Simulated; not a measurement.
Geometry relaxation of Al

Al (slab, 4 atoms in the cell), computed with DFT PBEsol, scalar-relativistic, plane waves, PAW, PAW set soft_1, no spin polarisation.

The structure derives from an entry of the Crystallography Open Database. The input holds or restrains some coordinates. Forces given for the steps count only the free coordinates. Figures and captions count atoms from 1; the log counts them from 0 in places.

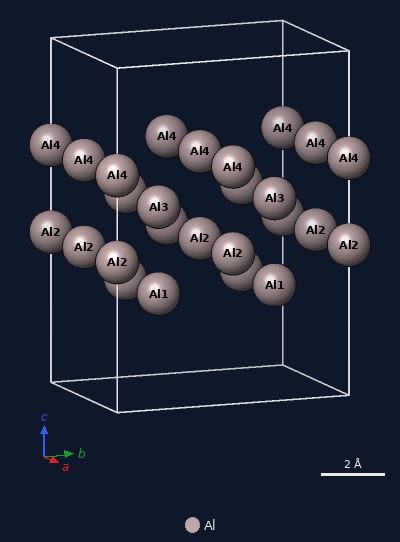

Fig. 1: The starting structure (spheres-only view of the 2 × 2 repeat of the cell, with the vacuum cut short, seen slightly off an axis; atoms are numbered from 1 in the order of the input). An atom can appear more than once, as a periodic image.

### The input
```yaml
crystal:
  lattice:
    - [2.8390753335, 0.0, 0.0]
    - [0.0, 4.0150588412, 0.0]
    - [0.0, 0.0, 18.2586130002]
  atoms:
    - { symbol: Al, position: [0.5, 0.5, 0.3833807091] }
    - { symbol: Al, position: [0.0, 0.0, 0.461126903] }
    - { symbol: Al, position: [0.5, 0.5, 0.538873097] }
    - { symbol: Al, position: [0.0, 0.0, 0.6166192909] }
basis:
  ecutwfc: 420
kpoints:
  mp_grid: { grid: [10, 7, 1] }
hamiltonian:
  xc: pbesol
  pseudopotentials: { kind: paw, paw: { folder: soft_1 } }
scf:
  occupations: { method: gaussian, width: 0.1 }
output:
  forces: true
  eigenvalues: true
relax:
  adjacent_minimum: "off"
  f_tol: 0.03
  max_steps: 50
  constraints: [{ sites: [0, 1] }]
efield:
  axis: 3
  dipole_correction: true
  ramp_width: 0.04
```

Machine: 1 thread of Arm Neoverse V1, 24 GiB of memory available, shared host.

Run as:
```bash
dft run input.yaml --threads 1 --pin off --max-ram 3072MiB --backend cpu --events-out ev --progress --plain --runs-dir out
```

### The program's output
```
Warning: [file] the record states the generating functional pbe (its physics header spells it `PBE`), which answers neither for hamiltonian.xc's functional nor for the pbesol family's — results may be inconsistent (PPs are generated against a specific XC)
Engine: dft, aarch64-unknown-linux-gnu
Pseudopotentials: kind: paw
Pseudopotential: Al, paw, valence charge 3, recommended cutoff 420 eV (normal), [file]
Functional definition: PBEsol
  exchange = pbesol_x
  correlation = pbesol_c
Crystal: 4 atoms, lattice volume = 208.131 Å³
Basis set: ecut = 420 eV, 4105 PW (Γ), exchange–correlation on 40×54×250 points (8 copies of the dense FFT grid, shifted against one another)
Bands: 10, of which v1, the nominal top of the filled ones, is band 6 counted from 1 (5 counted from 0)
Symmetry: 4 space group operations
k-points: 24 of 70
Non-local potential: Al, projectors of the file, l = 0: 2, l = 1: 2, l = 2: 1
PAW form: soft (Blöchl's): semilocal exchange-correlation on the pseudo side does not see the compensation charge
PAW frozen core: Al, regenerated for the run's functional, and the local potential with it (the file was generated under x = pbe(κ = 0.804, μ = 0.2195149727645171), c = pbe(β = 0.06672455060314922))
PAW one-centre angular grid: Al, 110 points (default); XC on 64 Gauss nodes
Initial density: superposition of atomic densities (neutral atoms: chi_scale 0, normalization atom)
Initial wavefunctions: pseudopotential atomic-orbital guess
Functional: x = pbesol(κ = 0.804, μ = 0.12345679012345678), c = pbesol(β = 0.046)
SCF iter   1: F=—  HF=-2097.549680 eV  |F-HF|=—  |Δ(HF+E_count)|=         —  Δρ=1.79e-2  dr2=4.37e0  ethr=3.10e-3  p=0.000 e·Å  D=4.16e-16 V/Å  ΔV_dip=-0.00 eV  dr2_dipole=8.50e-9  V_vac-E_F(+/−)=6.33/6.33 eV  ⟨swp⟩=8.4  Hψ=2225  notcnv=0
efield: sawtooth ramp at fractional position 0.9800 (placed from the atoms, in the widest stretch of the axis that holds none; the zero of the levels goes with the place), width 0.0400; the density the first Hamiltonian is built on has a dipole p = 0.000 e·Å; the dipole correction subtracts the counter field D = 4.16e-16 V/Å, which shifts the + side's vacuum level by -0.00 eV against the − side's; the planar-averaged density in the ramp window peaks in size at 3.7e-8 e/Å³
preconditioner: auto → LDOS  [metal: Δε(μ)=0.054 eV  Ē_g=6.264 eV  σ=0.100 eV  W_gap=0.30  n_scr=14 (ndim 8)  ℏωp=8.9 eV  f_vac=0.481  D(μ)=2.17/eV (n_scr^D=6)  β→1.0]
SCF iter   2: F=—  HF=-2096.947894 eV  |F-HF|=—  |Δ(HF+E_count)|=   6.02e-1  Δρ=1.26e-2  dr2=1.92e0  ethr=3.10e-3  p=0.000 e·Å  D=1.23e-4 V/Å  ΔV_dip=-0.00 eV  dr2_dipole=1.13e-5  V_vac-E_F(+/−)=3.22/3.22 eV  ⟨swp⟩=4.1  Hψ=762  notcnv=0  defer=1
SCF iter   3: F=—  HF=-2096.677997 eV  |F-HF|=—  |Δ(HF+E_count)|=   2.70e-1  Δρ=1.72e-3  dr2=3.00e-2  ethr=3.10e-3  p=0.000 e·Å  D=1.38e-5 V/Å  ΔV_dip=-0.00 eV  dr2_dipole=1.06e-7  V_vac-E_F(+/−)=4.35/4.35 eV  ⟨swp⟩=3.6  Hψ=624  notcnv=0  defer=1
SCF iter   4: F=—  HF=-2096.672862 eV  |F-HF|=—  |Δ(HF+E_count)|=   5.14e-3  Δρ=3.47e-4  dr2=4.21e-4  ethr=2.50e-4  p=-0.000 e·Å  D=-5.08e-6 V/Å  ΔV_dip=0.00 eV  dr2_dipole=3.56e-9  V_vac-E_F(+/−)=4.12/4.12 eV  ⟨swp⟩=1.9  Hψ=345  notcnv=0  defer=1
SCF iter   5: F=—  HF=-2096.672849 eV  |F-HF|=—  |Δ(HF+E_count)|=   1.30e-5  Δρ=1.02e-4  dr2=4.38e-5  ethr=3.51e-6  p=-0.000 e·Å  D=-1.44e-6 V/Å  ΔV_dip=0.00 eV  dr2_dipole=5.19e-9  V_vac-E_F(+/−)=4.10/4.10 eV  ⟨swp⟩=2.2  Hψ=391  notcnv=0  defer=1
SCF iter   6: F=-2096.672856 eV  HF=-2096.672856 eV  |F-HF|=1.64e-7  |Δ(HF+E_count)|=   7.41e-6  Δρ=1.92e-5  dr2=1.56e-6  ethr=1.88e-7  p=0.000 e·Å  D=1.22e-6 V/Å  ΔV_dip=-0.00 eV  dr2_dipole=7.54e-10  V_vac-E_F(+/−)=4.10/4.10 eV  ⟨swp⟩=11.1  Hψ=1728  notcnv=0
SCF 1 converged in 6 iterations: F = -2096.672856 eV  dr2 = 1.56e-6
  greatest PAW one-centre occupation: 0.482 electrons in one spin orbital (limit 2), on the Al atom at site 0 (counted from 0), in its partial waves of l = 0
relax step   1: F+E_penalty+E_count = -2096.67285638 eV  Δ(F+E_penalty+E_count) = +0.000e0 eV  max|allowed force component| = 2.260e-1 eV/Å  Δτ_max = 0.0000 Å  (6 SCF iters, dr2 threshold 2.25e-5 eV, accepted)
Initial density: handed on by an earlier stage of this run
Initial wavefunctions: those handed on with the density
iter 1 solved again at ethr=9.83e-5 eV; its pass at ethr=3.10e-3 eV (dr2=1.18e-2 eV) is discarded
SCF iter   1: F=—  HF=-2096.683224 eV  |F-HF|=—  |Δ(HF+E_count)|=         —  Δρ=9.73e-4  dr2=1.25e-2  ethr=9.83e-5  p=0.000 e·Å  D=1.22e-6 V/Å  ΔV_dip=-0.00 eV  dr2_dipole=1.77e-3  V_vac-E_F(+/−)=4.10/4.10 eV  ⟨swp⟩=1.4  Hψ=1354  notcnv=0  defer=1
efield: sawtooth ramp at fractional position 0.9800 (handed on by an earlier solve), width 0.0400; the density the first Hamiltonian is built on has a dipole p = 0.000 e·Å; the dipole correction subtracts the counter field D = 1.22e-6 V/Å, which shifts the + side's vacuum level by -0.00 eV against the − side's; the planar-averaged density in the ramp window peaks in size at 8.9e-7 e/Å³
preconditioner: auto → LDOS  [metal: Δε(μ)=0.079 eV  Ē_g=6.009 eV  σ=0.100 eV  W_gap=0.42  n_scr=14 (ndim 8)  ℏωp=8.9 eV  f_vac=0.509  D(μ)=2.02/eV (n_scr^D=6)  β→1.0]
SCF iter   2: F=—  HF=-2096.681604 eV  |F-HF|=—  |Δ(HF+E_count)|=   1.62e-3  Δρ=6.12e-4  dr2=2.72e-3  ethr=9.83e-5  p=0.001 e·Å  D=1.26e-3 V/Å  ΔV_dip=-0.02 eV  dr2_dipole=6.57e-5  V_vac-E_F(+/−)=4.10/4.12 eV  ⟨swp⟩=2.6  Hψ=378  notcnv=0  defer=1
SCF iter   3: F=—  HF=-2096.681238 eV  |F-HF|=—  |Δ(HF+E_count)|=   3.67e-4  Δρ=9.83e-5  dr2=1.12e-4  ethr=2.27e-5  p=-0.000 e·Å  D=-5.16e-5 V/Å  ΔV_dip=0.00 eV  dr2_dipole=8.91e-6  V_vac-E_F(+/−)=4.11/4.11 eV  ⟨swp⟩=2.3  Hψ=375  notcnv=0  defer=1
SCF iter   4: F=-2096.681221 eV  HF=-2096.681223 eV  |F-HF|=1.30e-6  |Δ(HF+E_count)|=   1.51e-5  Δρ=2.01e-5  dr2=2.31e-6  ethr=2.66e-8  p=0.000 e·Å  D=2.81e-4 V/Å  ΔV_dip=-0.01 eV  dr2_dipole=4.18e-7  V_vac-E_F(+/−)=4.11/4.12 eV  ⟨swp⟩=7.3  Hψ=1816  notcnv=0
SCF 2 converged in 4 iterations: F = -2096.681221 eV  dr2 = 2.31e-6
  greatest PAW one-centre occupation: 0.480 electrons in one spin orbital (limit 2), on the Al atom at site 0 (counted from 0), in its partial waves of l = 0
relax step   2: F+E_penalty+E_count = -2096.68122129 eV  Δ(F+E_penalty+E_count) = -8.365e-3 eV  max|allowed force component| = 3.706e-2 eV/Å  Δτ_max = 0.0543 Å  (4 SCF iters, dr2 threshold 3.19e-6 eV, accepted)
SCF iter   1: F=—  HF=-2096.681476 eV  |F-HF|=—  |Δ(HF+E_count)|=         —  Δρ=1.69e-4  dr2=2.70e-4  ethr=3.38e-5  p=0.000 e·Å  D=2.81e-4 V/Å  ΔV_dip=-0.01 eV  dr2_dipole=3.42e-6  V_vac-E_F(+/−)=4.11/4.11 eV  ⟨swp⟩=2.2  Hψ=842  notcnv=0  defer=1
efield: sawtooth ramp at fractional position 0.9800 (handed on by an earlier solve), width 0.0400; the density the first Hamiltonian is built on has a dipole p = 0.000 e·Å; the dipole correction subtracts the counter field D = 2.81e-4 V/Å, which shifts the + side's vacuum level by -0.01 eV against the − side's; the planar-averaged density in the ramp window peaks in size at 7.9e-7 e/Å³
preconditioner: auto → LDOS  [metal: Δε(μ)=0.066 eV  Ē_g=5.998 eV  σ=0.100 eV  W_gap=0.34  n_scr=14 (ndim 8)  ℏωp=8.9 eV  f_vac=0.508  D(μ)=1.90/eV (n_scr^D=6)  β→1.0]
SCF iter   2: F=—  HF=-2096.681420 eV  |F-HF|=—  |Δ(HF+E_count)|=   5.62e-5  Δρ=8.31e-5  dr2=5.46e-5  ethr=2.25e-6  p=0.000 e·Å  D=3.66e-5 V/Å  ΔV_dip=-0.00 eV  dr2_dipole=1.98e-6  V_vac-E_F(+/−)=4.11/4.11 eV  ⟨swp⟩=2.7  Hψ=574  notcnv=0  defer=1
SCF iter   3: F=—  HF=-2096.681436 eV  |F-HF|=—  |Δ(HF+E_count)|=   1.58e-5  Δρ=1.83e-5  dr2=2.33e-6  ethr=4.55e-7  p=0.000 e·Å  D=2.74e-4 V/Å  ΔV_dip=-0.01 eV  dr2_dipole=1.38e-9  V_vac-E_F(+/−)=4.11/4.11 eV  ⟨swp⟩=2.5  Hψ=381  notcnv=0  defer=1
SCF iter   4: F=—  HF=-2096.681435 eV  |F-HF|=—  |Δ(HF+E_count)|=   1.24e-7  Δρ=4.23e-6  dr2=1.68e-7  ethr=1.94e-8  p=0.000 e·Å  D=2.71e-4 V/Å  ΔV_dip=-0.00 eV  dr2_dipole=1.97e-9  V_vac-E_F(+/−)=4.11/4.11 eV  ⟨swp⟩=2.5  Hψ=383  notcnv=0  defer=1
SCF iter   5: F=-2096.681435 eV  HF=-2096.681435 eV  |F-HF|=3.47e-9  |Δ(HF+E_count)|=   2.45e-8  Δρ=1.14e-6  dr2=4.47e-9  ethr=8.33e-10  p=0.000 e·Å  D=2.87e-4 V/Å  ΔV_dip=-0.01 eV  dr2_dipole=8.88e-11  V_vac-E_F(+/−)=4.11/4.11 eV  ⟨swp⟩=7.0  Hψ=1327  notcnv=0
SCF 3 converged in 5 iterations: F = -2096.681435 eV  dr2 = 4.47e-9
  greatest PAW one-centre occupation: 0.481 electrons in one spin orbital (limit 2), on the Al atom at site 0 (counted from 0), in its partial waves of l = 0
relax step   3: F+E_penalty+E_count = -2096.68143542 eV  Δ(F+E_penalty+E_count) = -2.141e-4 eV  max|allowed force component| = 3.140e-3 eV/Å  Δτ_max = 0.0120 Å  (5 SCF iters, accepted)
```

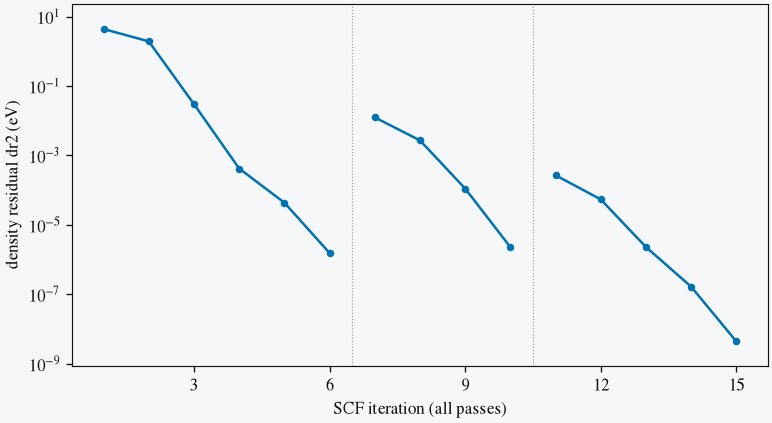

Fig. 2: Convergence of the self-consistent field: density residual dr2 against the SCF iteration. The dotted lines part the SCF passes of the relaxation: geometry steps, rejected trials and re-solves on a re-selected basis. The passes take 6, 4 and 5 iterations.

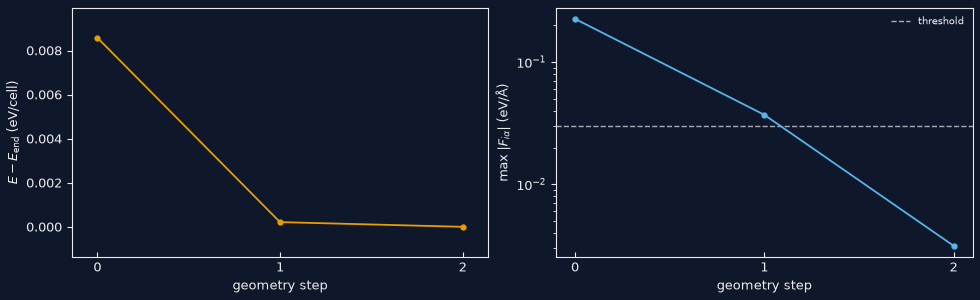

Fig. 3: Progress of the restrained relaxation, step by step (the first geometry is step 0 here and step 1 in the log).

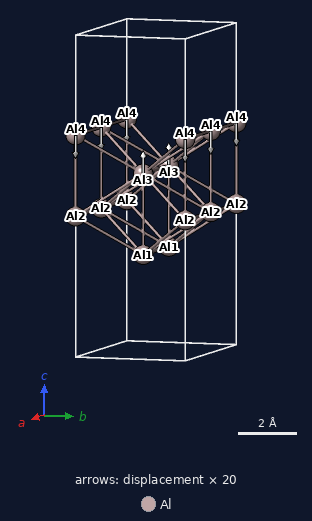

Fig. 4: The starting structure with the displacements as white arrows, magnified 20 times (ball-and-stick view of the 2 × 1 repeat of the cell, with the vacuum cut short, seen slightly off an axis). The largest move is that of Al4, 0.042 Å. The cell stays as it was. Among the contacts that change: Al2–Al4 2.839 → 2.797 Å, Al1–Al3 2.839 → 2.880 Å, Al2–Al3 2.839 → 2.860 Å. After 2 geometry steps the energy has fallen by 8.6 meV per cell of the calculation. Largest force component: 0.23 eV/Å at the start, 0.0031 eV/Å at the end. (Atoms are counted from 1 in the order of the input.)

```
SCF converged after 5 iterations
Free energy (F): -2096.681435 eV
Harris-Foulkes:  -2096.681435 eV  (|F-HF|=3.47e-9)
Internal energy: -2096.671832 eV  (E = F + TS)
E sigma→0 (E₀):  -2096.676634 eV
Entropy (-TS):   -0.009603 eV (-2.401 meV/atom)
Fermi energy:    -0.227115 eV
Dipole field:    D = 0.000300 V/Å  (p = 0.000345 e·Å, saw-weighted, corrected)
Work function:   Φ+ = 4.1062 eV   Φ− = 4.1117 eV
Levels:          The Fermi level and band energies are counted from a zero that moves with the ramp; work functions are not
--- Per-component energies (eV) ---
  E_band       = -51.052161
  E_kinetic    = 84.062566
  E_local      = -1577.526256  (includes V_loc(G=0)·N_el)
  E_nonlocal   = 40.892276
  E_hartree    = 763.689797
  E_xc         = -145.638618
  E_vxc        = -112.140272  (∫ρ·V_xc dr)
  E_paw        = -1826.719207  (= ΣΔE_a)
  E_vpaw       = -13.719799  (= ΣTr[D̂ρ^β])
  E_aug_tail   = -0.000011  (compensation charges beyond the density's cutoff)
  E_efield     = 0.000000  (sawtooth field / dipole correction)
  E_vefield    = 0.000001  (∫n·V_field dr)
  E_ewald      = 564.491064
  E_core_change = 0.076556  (= ΣΔE_core)
  E_smearing   = -0.009603  (= −TS)
  E_closure    = -0.000000  (closes the sum)
  Σ components = -2096.681435   (vs F -2096.681435, Δ=0.00e0)
--- Forces (eV/Å), atoms counted from 1 ---
  atom   1  Al     0.00000000     0.00000000     0.23283071
  atom   2  Al     0.00000000     0.00000000    -0.23070162
  atom   3  Al     0.00000000     0.00000000    -0.00313966
  atom   4  Al     0.00000000     0.00000000     0.00100621
  max |Σ_I F_I| component: 4.36e-6 eV/Å
--- Band table (eV; the first three rows and the last of 24) ---
  k-point 0: bands = ["-10.5816", "-8.1061", "-4.7836", "-2.3608", "-1.6991", "-0.8136", "-0.0173", "1.0935", "2.0651", "3.4784"]
  k-point 1: bands = ["-10.3964", "-7.9295", "-4.6381", "-4.0476", "-1.5765", "-1.5180", "1.1286", "1.5333", "2.0923", "3.5731"]
  k-point 2: bands = ["-9.8426", "-7.4222", "-5.9462", "-4.3792", "-3.1728", "-1.4228", "0.6707", "1.8637", "3.6820", "4.0212"]
  k-point 23: bands = ["-4.5279", "-4.5007", "-3.2994", "-3.2381", "-2.1286", "-2.1089", "-0.7005", "-0.6495", "1.2705", "1.2826"]
--- Relaxed structure (3 steps of the walk, 3 accepted, 0 SCFs on fresh bases) ---
  F+E_penalty+E_count = -2096.68143542 eV   max|allowed force component| = 3.140e-3 eV/Å
  atoms:
    - { symbol: Al, position: [0.5, 0.49999999999999994, 0.38338070909999994] }
    - { symbol: Al, position: [0.0, 0.0, 0.4611269029999999] }
    - { symbol: Al, position: [0.5, 0.49999999999999994, 0.5411375628371399] }
    - { symbol: Al, position: [0.0, 0.0, 0.6143019054062969] }
```

### Trajectory as extended XYZ (Å, eV, eV/Å), 3 frames, from step=1 to step=3
```
4
Lattice="2.8391 0.0000 0.0000 0.0000 4.0151 0.0000 0.0000 0.0000 18.2586" Properties=species:S:1:pos:R:3:forces:R:3 step=1 energy=-2096.67286
Al    1.4195    2.0075    7.0000    0.0000   0.0000   0.1913
Al    0.0000    0.0000    8.4195    0.0000   0.0000  -0.2261
Al    1.4195    2.0075    9.8391    0.0000   0.0000   0.2260
Al    0.0000    0.0000   11.2586    0.0000   0.0000  -0.1912
4
Lattice="2.8391 0.0000 0.0000 0.0000 4.0151 0.0000 0.0000 0.0000 18.2586" Properties=species:S:1:pos:R:3:forces:R:3 step=2 energy=-2096.68122
Al    1.4195    2.0075    7.0000    0.0000   0.0000   0.2289
Al    0.0000    0.0000    8.4195    0.0000   0.0000  -0.2531
Al    1.4195    2.0075    9.8785    0.0000   0.0000  -0.0124
Al    0.0000    0.0000   11.2043    0.0000   0.0000   0.0371
4
Lattice="2.8391 0.0000 0.0000 0.0000 4.0151 0.0000 0.0000 0.0000 18.2586" Properties=species:S:1:pos:R:3:forces:R:3 step=3 energy=-2096.68143
Al    1.4195    2.0075    7.0000    0.0000   0.0000   0.2328
Al    0.0000    0.0000    8.4195    0.0000   0.0000  -0.2307
Al    1.4195    2.0075    9.8804    0.0000   0.0000  -0.0031
Al    0.0000    0.0000   11.2163    0.0000   0.0000   0.0010
```

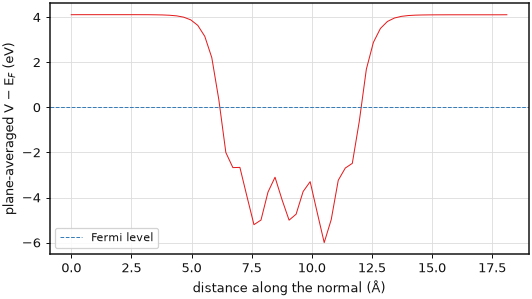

Fig. 5: Plane average of the electrostatic potential energy of an electron across the cell, from the Fermi level. The vacuum level lies 4.11 eV above the Fermi level.

### Results in brief

```json
{"quantity": "outcome", "value": "converged under the restraints of the input"}
{"quantity": "electrons treated", "value": "12"}
{"quantity": "free energy", "value": "−2096.6814 eV"}
{"quantity": "work function, top face", "value": "4.11 eV"}
{"quantity": "work function, bottom face", "value": "4.11 eV"}
{"quantity": "Fermi energy", "value": "−0.227 eV"}
{"quantity": "gap on the k-point mesh", "value": "none (metallic)"}
{"quantity": "final volume", "value": "208.13 Å³"}
{"quantity": "work function (upper face)", "value": "4.11 eV"}
{"quantity": "largest force (length of the vector) at the end, held atoms and coordinates included", "value": "0.233 eV/Å"}
{"quantity": "wall time", "value": "19 s"}
{"quantity": "peak memory", "value": "0.35 GiB"}
```

### Remarks

Warnings of the run: the PAW datasets were made with another functional.
